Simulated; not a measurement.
# ZrCoF₆: which moments are parallel?

ZrCoF₆ in the trigonal space group R3̄. Collinear spins, PBE+U. Red arrows stand for moments up, blue ones for moments down; the arrows' direction in space is only a way to draw them. Other atoms are drawn small. Thin lines mark a cell that repeats in the calculation.

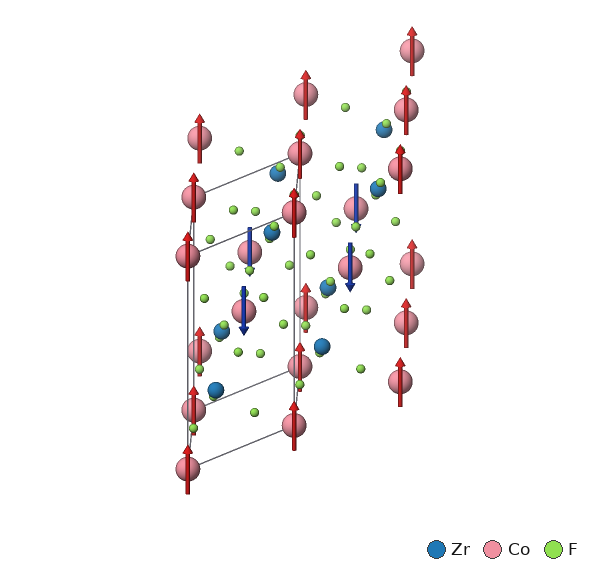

The Co atoms carry 2.61 μB each, as the program attributes them to the atoms. Counted once each, as many moments point up as down, so the order is antiferromagnetic; the picture shows some atoms more than once. Seen from any one Co atom, all six Co at 5.47 Å are parallel; all six Co at 5.63 Å are antiparallel. Whether this order is the lowest in energy takes runs of other orders to tell.

Measured cost: 11 s on 4 threads of Arm Neoverse V2, shared host (SCF, PBE+U, spin-polarised, ZrCoF6, 16 atoms, k-mesh 3×6×6, cutoff 420 eV).
